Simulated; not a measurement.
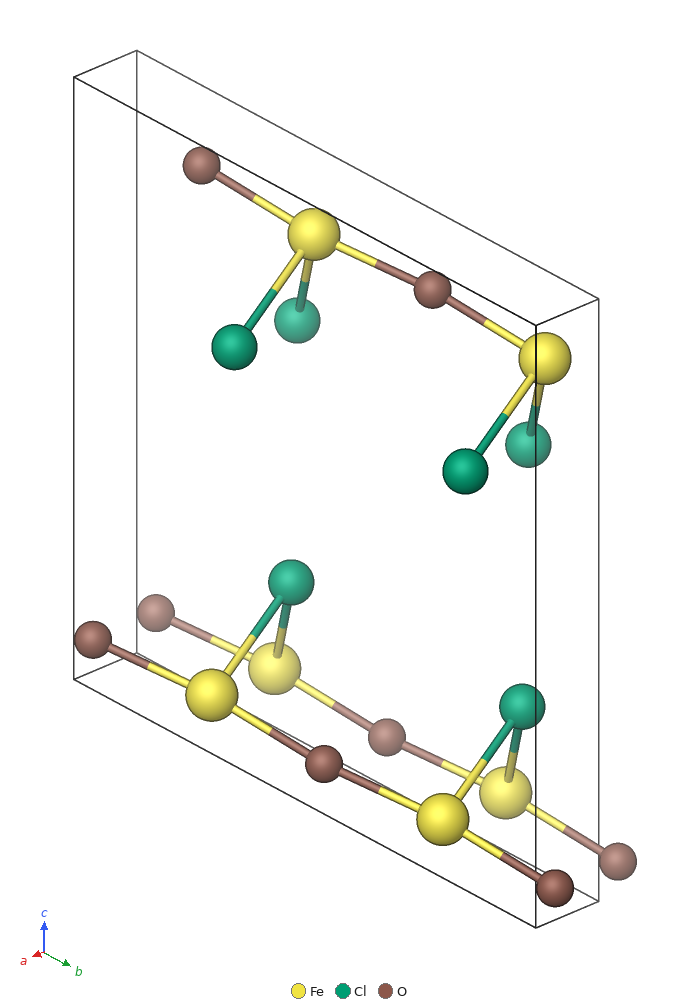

View slightly off an axis, drawn as a ball-and-stick model. The cell (the run's own, in a reduced setting) is outlined; an atom on or near a face, edge or corner is repeated at each equivalent position.

```
CELL_PARAMETERS angstrom
0.00000 0.00000 -3.27749
7.44884 0.00000 0.00000
-3.72442 -7.59782 0.00000
ATOMIC_POSITIONS crystal
Fe 0.50000 0.95150 0.90300
Fe 0.50000 0.45150 0.90300
Fe 0.00000 0.29850 0.09700
Fe 0.00000 0.79850 0.09700
Cl 0.00000 0.84750 0.69500
Cl 0.00000 0.34750 0.69500
Cl 0.50000 0.40250 0.30500
Cl 0.50000 0.90250 0.30500
O 0.00000 0.54150 0.08300
O 0.00000 0.04150 0.08300
O 0.50000 0.20850 0.91700
O 0.50000 0.70850 0.91700
```

The calculation used DFT, PAW plane waves, r2SCAN, with E_cut = 500 eV, k-points about 0.32 Å⁻¹ apart, Gaussian smearing of 0.18 eV, collinear spins.

How large are the site moments, and how do they order?

Answer. In the lowest state found: antiferromagnetic (within this cell). Site moments: 2 Fe +3.6 μB and 2 Fe −3.6 μB. The net spin moment of the whole cell is 0.0 μB.

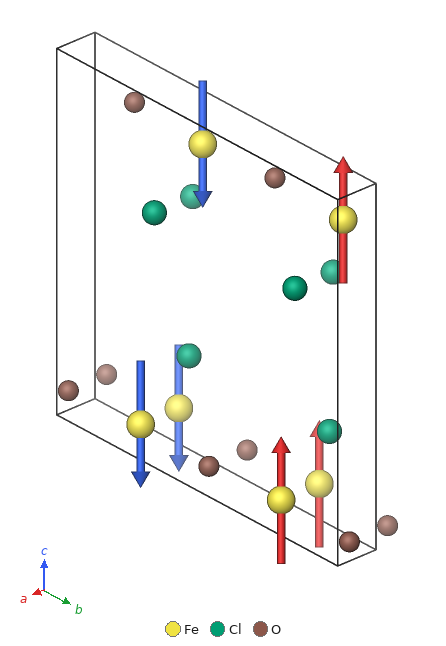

Arrows are the site magnetic moments above 0.25 μB (those induced on non-metal atoms are left out); longer means larger, and red and blue are up and down (without spin-orbit coupling the axis itself is arbitrary).

The picture shows a structure as deposited in the Crystallography Open Database, scaled to 98.0 % of the listed volume; the geometry isn't optimised. The program was used for an electronic-structure calculation on it.

At this level of theory the cell isn't at rest (compressed, at 13 GPa), so its distances can differ from those at equilibrium, the more so the softer the solid, and its magnetic state may change on relaxation.

Run time: the run behind this (12 atoms in its input) needed 2.5 min of wall time on 2 threads (processor not recorded). Launch command: `dft run input.yaml --threads 2 --pin off --max-ram 5120MiB --backend cpu --events-out ev --progress --plain --runs-dir out`. The program was a development build.
